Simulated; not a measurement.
# Decaying states in the gap of LiGeN, part 2 of 2

Wanted: the complex bands of LiGeN across its gap.

PBE DFT, plane waves, PAW files (the session's first sound run).

So far, gap on path (eV): step 2 (the bulk crystal and its band edges) 1.45.

### 5. Complex bands, plane (100), k-mesh 9×3×9

Level of this step: PBE DFT, plane waves, PAW files; complex bands by layer matching along the plane's normal.

The same for the (100) plane, at (0, 0), (-0.5, 0) and (0.1458, 0), to see how the decay depends on direction.

The input, input.yaml:

```yaml
crystal:
  lattice:
    - [3.0124085355, 0.0, 0.0]
    - [0.0, 9.419459, 0.0]
    - [1.5062042677, 0.0, 2.6088223183]
  atoms:
    - { symbol: Li, position: [0.6666666667, 0.256608, 0.6666666667] }
    - { symbol: Li, position: [0.3333333333, 0.756608, 0.3333333333] }
    - { symbol: Ge, position: [0.0, 0.501977, 0.0] }
    - { symbol: Ge, position: [0.0, 0.001977, 0.0] }
    - { symbol: "N", position: [0.3333333333, 0.396777, 0.3333333333] }
    - { symbol: "N", position: [0.6666666667, 0.896777, 0.6666666667] }
kpoints:
  mp_grid: { grid: [9, 3, 9] }
scf:
  occupations: { method: fixed }
hamiltonian:
  xc: pbe
output:
  eigenvalues: true
  transmission:
    leads: [[0, 0]]
    kpoints: [[0.0, 0.0], [-0.5, 0.0], [0.1458, 0.0]]
    e_range: [-1.0, 2.45]
    de: 0.07
```

Command:

```bash
$ dft run input.yaml --threads 2 --pin off --max-ram 4096MiB --backend cpu --events-out ev --progress --plain --runs-dir out
```

Numbers of over 12 decimals in the logs are rounded to 6 here.

Output:

```text
[...]
Crystal: 6 atoms, lattice volume = 74.026 Å³
Basis set: ecut = 420 eV, 1399 PW (Γ)
Bands: 28, of which v1, the nominal top of the filled ones, is band 22 counted from 1 (21 counted from 0)
Symmetry: 12 space group operations
[...]
k-points: 24 of 243 (time reversal used)
[...]
SCF iter   1: F=—  HF=-9769.105317 eV  |F-HF|=—  |Δ(HF+E_count)|=         —  Δρ=3.24e-3  dr2=1.04e-2  ethr=1.77e-3  ⟨swp⟩=4.8  Hψ=2396  notcnv=0  defer=96
[...]
SCF iter   6: F=-9769.102772 eV  HF=-9769.102772 eV  |F-HF|=7.41e-9  |Δ(HF+E_count)|=   8.11e-7  Δρ=7.05e-6  dr2=2.46e-8  ethr=2.27e-10  ⟨swp⟩=6.9  Hψ=2736  notcnv=0
SCF 1 converged in 6 iterations: F = -9769.102772 eV  dr2 = 2.46e-8
[...]
transmission: 4 of 12 steps passed
transmission: 8 of 12 steps passed
transmission: 12 of 12 steps passed
SCF converged after 6 iterations
Free energy (F): -9769.102772 eV
[...]
Internal energy: -9769.102772 eV  (E = F + TS)
E sigma→0 (E₀):  -9769.102772 eV
Fermi energy:    7.602829 eV
[...]
--- Band table (eV; the first three rows and the last of 24) ---
  k-point 0: bands = [... 18 lower, 6.5046, 6.5061, 6.5061, 7.3256, 10.1749, 11.1343, 14.8011, 15.2044, ... 2 higher]
  k-point 1: bands = [... 18 lower, 5.6583, 6.2739, 6.2916, 7.4527, 10.8118, 11.8790, 14.6548, 14.7195, ... 2 higher]
  k-point 2: bands = [... 18 lower, 5.7591, 5.7750, 5.7925, 7.6028, 11.4366, 12.2495, 12.7308, 13.3484, ... 2 higher]
  k-point 23: bands = [... 18 lower, 4.5097, 4.5097, 6.5717, 7.1230, 10.0568, 10.0568, 12.0172, 12.0172, ... 2 higher]
--- Transmission ---
  basis      : 245 plane waves across, 4 finite elements along
  points     : 3, as listed
[...]
crystal 0  : Ge2Li2N2, at the sites [0, 0], period 2.6088 Å: whole cells are its period
[...]
channels       : 0.000000e0 a spin
[...]
slowest decay  : 0.2454 /Å at (-0.5000, 0.0000)
```

It took 2.7 min on 2 threads of Arm Neoverse N1, shared host; peak memory 0.78 GiB; 4 min of CPU time.

Numbers from this step:

```
decay constant at the filling level, zone centre          : 0.2467 Å⁻¹
decay constant at the filling level, slowest listed point : 0.2454 Å⁻¹
```

K parallel (0, 0); values up to 1.5 1/Å, a degenerate pair printed once or twice; energies at which all values exceed this have no row. The Im kz of the slowest decaying states by energy, zero at the highest filled level on the SCF mesh:

| energy (eV) | decay 1 (Å⁻¹) | decay 2 (Å⁻¹) | decay 3 (Å⁻¹) | decay 4 (Å⁻¹) |
| --- | --- | --- | --- | --- |
| -1.0000 | 0.0307 | 0.0695 | 0.0768 | 0.169 |
| -0.7200 | 0.126 | 0.145 | 0.274 | 0.318 |
| -0.5100 | 0.142 | 0.177 | 0.302 | 0.385 |
| -0.2300 | 0.207 | 0.286 | 0.325 | 0.450 |
| -0.0200 | 0.224 | 0.241 | 0.335 | 0.488 |
| 0.2600 | 0.241 | 0.262 | 0.340 | 0.529 |
| 0.4700 | 0.246 | 0.250 | 0.327 | 0.338 |
| 0.7500 | 0.247 | 0.260 | 0.328 | 0.379 |
| 1.0300 | 0.234 | 0.245 | 0.266 | 0.377 |
| 1.2400 | 0.164 | 0.240 | 0.267 | 0.388 |
| 1.5200 | 0.228 | 0.266 | 0.372 | 0.456 |
| 1.7300 | 0.215 | 0.263 | 0.326 | 0.480 |
| 2.0100 | 0.187 | 0.198 | 0.255 | 0.521 |
| 2.2200 | 0.155 | 0.246 | 0.549 | 0.660 |

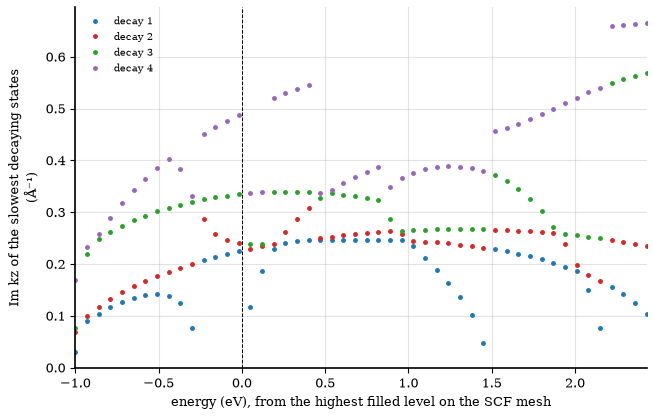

Im kz of the slowest decaying states against energy.

K parallel (0, 0). The Re kz of states that move upwards by energy, zero at the highest filled level on the SCF mesh:

```csv
energy (eV),channel 1 (Å⁻¹),channel 2 (Å⁻¹)
-1.00,-,-
-0.79,-1.07,-
-0.58,-0.985,-
-0.37,-0.904,-
-0.16,-0.807,0.253
-0.02,-0.690,0.484
0.19,-,-
0.40,-,-
0.61,-,-
0.82,-,-
1.03,-,-
1.24,-,-
1.45,-,-
1.59,-1.09,-
1.80,-1.01,-
2.01,-0.954,-
2.22,-1.11,-0.906
2.43,-0.976,-0.863
```

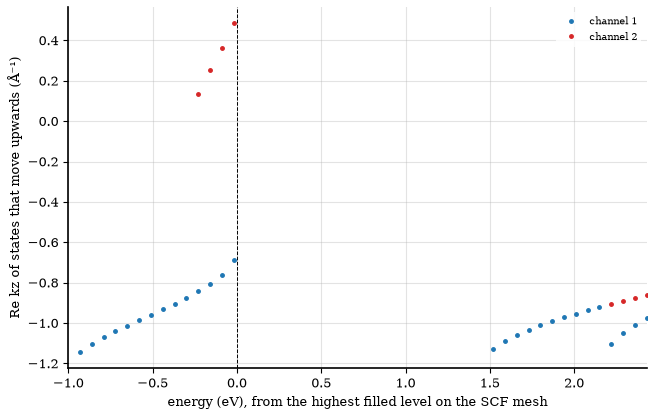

Re kz of states that move upwards against energy.

K parallel (-0.5, 0); values up to 1.5 1/Å, a degenerate pair printed once or twice; energies at which all values exceed this have no row. Table of Im kz of the slowest decaying states by energy, zero at the highest filled level on the SCF mesh:

```csv
energy (eV),decay 1 (Å⁻¹),decay 2 (Å⁻¹),decay 3 (Å⁻¹),decay 4 (Å⁻¹)
-1.0000,0.0473,0.300,1.31,-
-0.7200,0.0763,0.307,0.319,1.28
-0.5100,0.177,0.305,0.330,1.26
-0.2300,0.304,0.316,0.335,1.22
-0.0200,0.300,0.335,0.376,1.19
0.2600,0.290,0.332,0.437,1.15
0.4700,0.279,0.326,0.475,1.11
0.7500,0.254,0.315,0.522,1.06
1.0300,0.213,0.299,0.565,0.991
1.2400,0.162,0.282,0.585,0.948
1.5200,0.250,0.583,0.831,1.000
1.7300,0.216,0.569,0.797,1.00
2.0100,0.140,0.544,0.795,0.975
2.2200,0.524,0.820,0.927,-
```

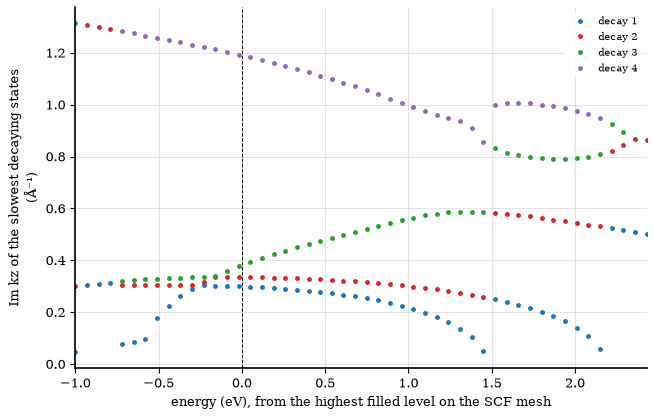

Im kz of the slowest decaying states, plotted against energy.

K parallel (0.1458, 0); values up to 1.5 1/Å, a degenerate pair printed once or twice; energies at which all values exceed this have no row. Im kz of the slowest decaying states against energy, zero at the highest filled level on the SCF mesh:

| energy (eV) | decay 1 (Å⁻¹) | decay 2 (Å⁻¹) | decay 3 (Å⁻¹) | decay 4 (Å⁻¹) |
| --- | --- | --- | --- | --- |
| -1.0000 | 0.234 | 0.247 | 0.288 | 0.773 |
| -0.7200 | 0.0942 | 0.246 | 0.279 | 0.292 |
| -0.5100 | 0.274 | 0.304 | 0.317 | 0.579 |
| -0.2300 | 0.322 | 0.338 | 0.338 | 0.345 |
| -0.0200 | 0.342 | 0.353 | 0.378 | 1.27 |
| 0.2600 | 0.294 | 0.357 | 0.369 | 0.391 |
| 0.4700 | 0.346 | 0.367 | 0.378 | 0.378 |
| 0.7500 | 0.294 | 0.388 | 0.412 | 0.426 |
| 1.0300 | 0.256 | 0.394 | 0.421 | 0.450 |
| 1.2400 | 0.225 | 0.397 | 0.426 | 0.456 |
| 1.5200 | 0.172 | 0.397 | 0.432 | 0.451 |
| 1.7300 | 0.115 | 0.396 | 0.434 | 0.435 |
| 2.0100 | 0.388 | 0.391 | 0.436 | 0.555 |
| 2.2200 | 0.328 | 0.384 | 0.436 | 0.580 |

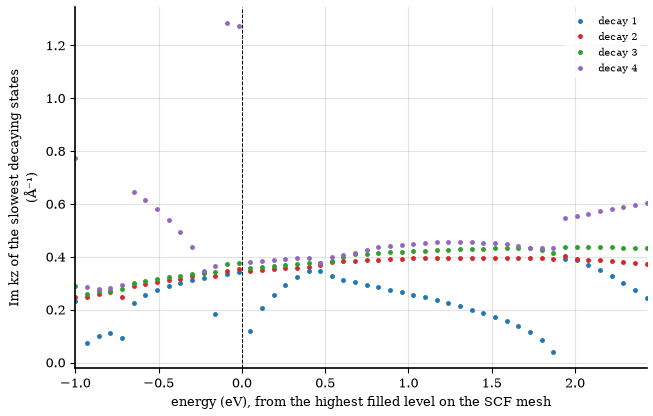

Im kz of the slowest decaying states against energy.

At the listed wavevectors the last open channel is at -0.02 eV and the next at +1.52 eV on the grid. At +0.82 eV, the grid energy nearest the filling level (the middle of the gap on the SCF mesh), the slowest state at the listed wavevectors decays with κ = 0.245 Å⁻¹, its amplitude falling by e over 4.1 Å; the first such run, plane (001), gave 0.211 Å⁻¹.

### 6. A repeat with changed settings

This step: PBE DFT, plane waves, PAW files; complex bands by layer matching along the plane's normal; changed: output.transmission.temperature = 0, scf.max_iter = 50.

This run repeats an earlier one, its twin (the complex run, plane (001)), with two settings changed (scf.max_iter, output.transmission.temperature; files written aside). The setting was drawn as a possible misstep, on purpose. Where the input is shown as a difference, that is against the step before, not the twin.

The input, input.yaml:

```yaml
crystal:
  lattice:
    - [3.0124085355, 0.0, 0.0]
    - [1.5062042677, 2.6088223183, 0.0]
    - [0.0, 0.0, 9.419459]
  atoms:
    - { symbol: Li, position: [0.6666666667, 0.6666666667, 0.743392] }
    - { symbol: Li, position: [0.3333333333, 0.3333333333, 0.243392] }
    - { symbol: Ge, position: [0.0, 0.0, 0.498023] }
    - { symbol: Ge, position: [0.0, 0.0, 0.998023] }
    - { symbol: "N", position: [0.3333333333, 0.3333333333, 0.603223] }
    - { symbol: "N", position: [0.6666666667, 0.6666666667, 0.103223] }
kpoints:
  mp_grid: { grid: [9, 9, 3] }
scf:
  occupations: { method: fixed }
  max_iter: 50
hamiltonian:
  xc: pbe
output:
  eigenvalues: true
  transmission:
    leads: [[0, 0]]
    kpoints: [[0.0, 0.0], [-0.5, 0.0], [0.151, -0.1458]]
    e_range: [-1.0, 2.45]
    de: 0.09
    temperature: 0
```

Output:

```text
Error: invalid value for `output.transmission.temperature`: must be finite and ≥ 1.2; got 0 K
```

It took 0.11 s on 2 threads; peak memory 0.07 GiB.

The program refused the input before any cycle.

The program's message: “Error: invalid value for `output.transmission.temperature`: must be finite and ≥ 1.2; got 0 K”

The change that led to it: output.transmission.temperature = 0.

### 7. The same cell, other settings

This step: PBE DFT, plane waves, PAW files; complex bands by layer matching along the plane's normal; changed: kpoints.mp_grid.grid = [3, 3, 1], scf.convergence.dr2_threshold = 1e-08.

This run repeats an earlier one, its twin (the complex run, plane (001)), with two settings changed (kpoints.mp_grid.grid, scf.convergence.dr2_threshold; files written aside). It is meant to test whether the SCF mesh is converged and whether the numerical route changes the result or only the time. Where the input is shown as a difference, that is against the step before, not the twin.

Changes to input.yaml since step 6:

```diff
@@ -13,6 +13,6 @@
 kpoints:
-  mp_grid: { grid: [9, 9, 3] }
+  mp_grid: { grid: [3, 3, 1] }
 scf:
   occupations: { method: fixed }
-  max_iter: 50
+  convergence: { dr2_threshold: 1.0e-08 }
 hamiltonian:
@@ -26,2 +26 @@
     de: 0.09
-    temperature: 0
```

Output:

```text
[...]
Crystal: 6 atoms, lattice volume = 74.026 Å³
Basis set: ecut = 420 eV, 1399 PW (Γ)
Bands: 28, of which v1, the nominal top of the filled ones, is band 22 counted from 1 (21 counted from 0)
Symmetry: 12 space group operations
[...]
k-points: 3 of 9
[...]
SCF iter   1: F=—  HF=-9768.354194 eV  |F-HF|=—  |Δ(HF+E_count)|=         —  Δρ=7.61e-3  dr2=5.25e-2  ethr=1.77e-3  ⟨swp⟩=4.7  Hψ=301  notcnv=0  defer=12
[...]
SCF iter   8: F=-9768.342164 eV  HF=-9768.342164 eV  |F-HF|=3.15e-10  |Δ(HF+E_count)|=   6.84e-9  Δρ=7.35e-7  dr2=3.70e-10  ethr=2.26e-11  ⟨swp⟩=1.0  Hψ=235  notcnv=0
SCF 1 converged in 8 iterations: F = -9768.342164 eV  dr2 = 3.70e-10
[...]
transmission: 12 of 36 steps passed
transmission: 24 of 36 steps passed
transmission: 36 of 36 steps passed
SCF converged after 8 iterations
Free energy (F): -9768.342164 eV
[...]
Internal energy: -9768.342164 eV  (E = F + TS)
E sigma→0 (E₀):  -9768.342164 eV
Fermi energy:    7.559525 eV
[...]
--- Band table (eV) ---
  k-point 0: bands = [... 18 lower, 6.6816, 6.6831, 6.6831, 7.4534, 10.2434, 11.2112, 14.8290, 15.3056, ... 2 higher]
  k-point 1: bands = [... 18 lower, 5.3966, 5.4432, 6.2906, 7.5595, 10.3821, 10.7094, 12.3249, 13.5196, ... 2 higher]
  k-point 2: bands = [... 18 lower, 4.6456, 4.6456, 6.3669, 7.5055, 10.1221, 10.1221, 11.9896, 11.9896, ... 2 higher]
--- Transmission ---
  basis      : 73 plane waves across, 12 finite elements along
  points     : 3, as listed
[...]
crystal 0  : Ge2N2Li2, at the sites [0, 0], period 9.4195 Å: whole cells are its period
[...]
channels       : 0.000000e0 a spin
[...]
slowest decay  : 0.2128 /Å at (-0.5000, 0.0000)
```

Elapsed: 9.1 s, on 2 threads; peak memory 0.33 GiB.

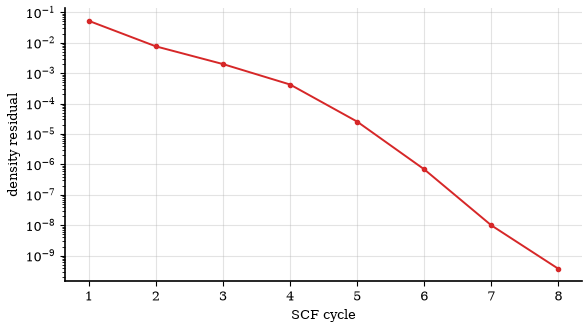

Residual by cycle in this run.

The run finished with changed settings (kpoints.mp_grid.grid = [3, 3, 1] and scf.convergence.dr2_threshold = 1e-08); it serves as a test.

Side by side:

```csv
quantity,this run,sound run,difference
free energy (eV),-9768.3,-9769.1,0.761
Fermi energy (eV),7.5595,7.6028,-0.0433
gap on the k-mesh (eV),2.5626,1.6275,0.935
level to which the leads are filled (eV from the Fermi level),1.2813,0.81377,0.468
"decay constant at the filling level, zone centre (Å⁻¹)",0.21551,0.21144,0.00407
"decay constant at the filling level, slowest listed point (Å⁻¹)",0.2128,0.2114,0.00140
```

One result that differs is the gap on the k-mesh, 2.56 eV against 1.63 eV.

### 8. What came out

| Property | Result |
| --- | --- |
| band gap | 1.45 eV |
| least decay constant at mid-gap, normal to (001) | 0.211 Å⁻¹ |
| least decay constant at mid-gap, normal to (100) | 0.245 Å⁻¹ |
| least decay constant on a mesh, normal to (001) | 0.208 Å⁻¹ |

In words: With PBE, the slowest decay at the wavevectors tried is κ = 0.211 Å⁻¹, normal to (001). Through such a film the transmission near mid-gap falls as exp(−2κd), a factor of ten every 5.4 Å. The decay depends on direction: 1.2 times faster normal to (100). A free electron under a barrier of half the gap would need a mass of 0.23 mₑ to decay at this rate. A semilocal functional narrows gaps, so real decay constants are likely larger.

[Logs are printed without paths, hosts, clocks, repeated set-up lines and the standing remarks that a program may print on its own settings, such as how far it seeks lower states.]

[Hosts, paths, dates, database ids (printed as entryN), source tags and the programs' standing remarks are cut or masked in the printed files.]
